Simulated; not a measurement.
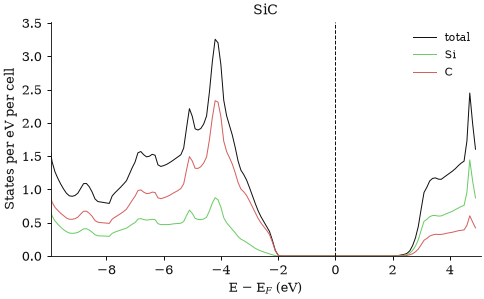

Density of states. Energies are counted from the Fermi level. The partial curves are projected on Löwdin-orthogonalised atomic shells.

This input was run:

```
crystal:
  lattice:
    - [3.0917665529, 0.0, 0.0]
    - [-1.5458832765, 2.6775483774, 0.0]
    - [0.0, 0.0, 5.0740210532]
  atoms:
    - { symbol: Si, position: [0.3333333333, 0.6666666667, 0.0045635119] }
    - { symbol: Si, position: [0.6666666667, 0.3333333333, 0.5045635119] }
    - { symbol: C, position: [0.3333333333, 0.6666666667, 0.3804364881] }
    - { symbol: C, position: [0.6666666667, 0.3333333333, 0.8804364881] }
basis:
  ecutwfc: 420
kpoints:
  mp_grid: { grid: [6, 6, 4] }
  band_path:
    path:
      - [[0.0, 0.0, 0.0], [0.5, 0.0, 0.0], [0.33333333, 0.33333333, 0.0], [0.0, 0.0, 0.0], [0.0, 0.0, 0.5], [0.5, 0.0, 0.5], [0.33333333, 0.33333333, 0.5], [0.0, 0.0, 0.5]]
      - [[0.5, 0.0, 0.5], [0.5, 0.0, 0.0]]
      - [[0.33333333, 0.33333333, 0.5], [0.33333333, 0.33333333, 0.0]]
    npoints: 4
hamiltonian:
  xc: pbe0
scf:
  occupations: { method: gaussian, width: 0.02 }
output:
  forces: true
  stress: true
  eigenvalues: true
  populations: true
  dos: { projected: true, de: 0.02 }
  bader: false
  write_density: true
  write_potential: true
  elf: true
  volumetric_format: npy
```

Command:
```bash
dft run input.yaml --threads 2 --pin off --max-ram 5120MiB --backend cpu --events-out ev --progress --plain --runs-dir out
```

Metal or insulator, going by the density of states?

There is a gap; over the k points computed it is 3.91 eV.

Where is the tallest peak in the window, and which states make it?

The tallest peak in the window is at −4.2 eV; by projected weight it is C (75 %) and Si (25 %).

The PBE0 single point behind this (4 atoms in its input) took 5 min of wall time on 2 threads of Intel Xeon Platinum 8259CL (Skylake/Cascade Lake), with a peak memory of 0.94 GiB. The host was shared, and the program was a development build.
